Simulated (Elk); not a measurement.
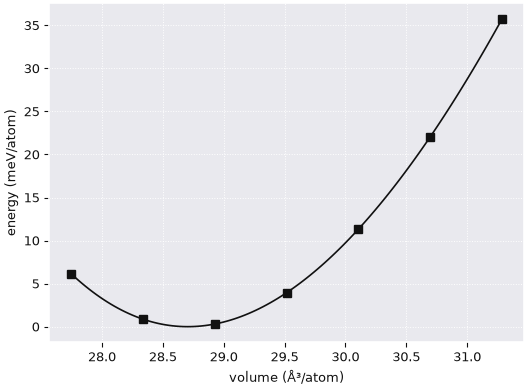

The picture above shows the energy against volume.

Method: all-electron LAPW DFT, no spin polarisation; energies at scaled volumes of the given cell, shape and fractions fixed, counted from the fit's minimum, third-order Birch-Murnaghan fit (Elk 11.2.3 (patched build)). Level: PBEsol.

Question: For which of these solids was it computed?
A. As, Cmce (No. 64)
B. SiTe₂, P-3m1 (No. 164)
C. Al, Im-3m (No. 229)
D. CuPt, R-3m (No. 166)

Answer: B, SiTe₂: energy from 0.30 meV/atom to 35.76 meV/atom, V0 28.7 Å³/atom, B0 57.9 GPa. The others give: Al, energy from 0.34 meV/atom to 33.31 meV/atom, V0 16.59 Å³/atom, B0 73.1 GPa; CuPt, energy from 0.05 meV/atom to 51.17 meV/atom, V0 13.4 Å³/atom, B0 228 GPa; As, energy from 0.08 meV/atom to 18.27 meV/atom, V0 22.34 Å³/atom, B0 70.7 GPa.

For As, limits of the calculation: shape and atomic fractions are frozen while scaling, which makes layered, chain and framework solids too stiff.

For CuPt, limits of the calculation: spin-orbit coupling left out, heavy elements; shape and atomic fractions are frozen while scaling, which makes layered, chain and framework solids too stiff.

For SiTe₂, limits of the calculation: shape and atomic fractions are frozen while scaling, which makes layered, chain and framework solids too stiff.

Wall-clock times: PBEsol equation of state (3 runs), 98 s to 43 min each on 2 to 8 threads; PBEsol single point (2 atoms), 28 min on 2 threads. They ran on various Arm Neoverse processors. Launch command of the longest: `OMP_NUM_THREADS=8 elk`. The times give a sense of scale, and aren't a controlled comparison. The hosts were shared with other jobs, which can slow a run.
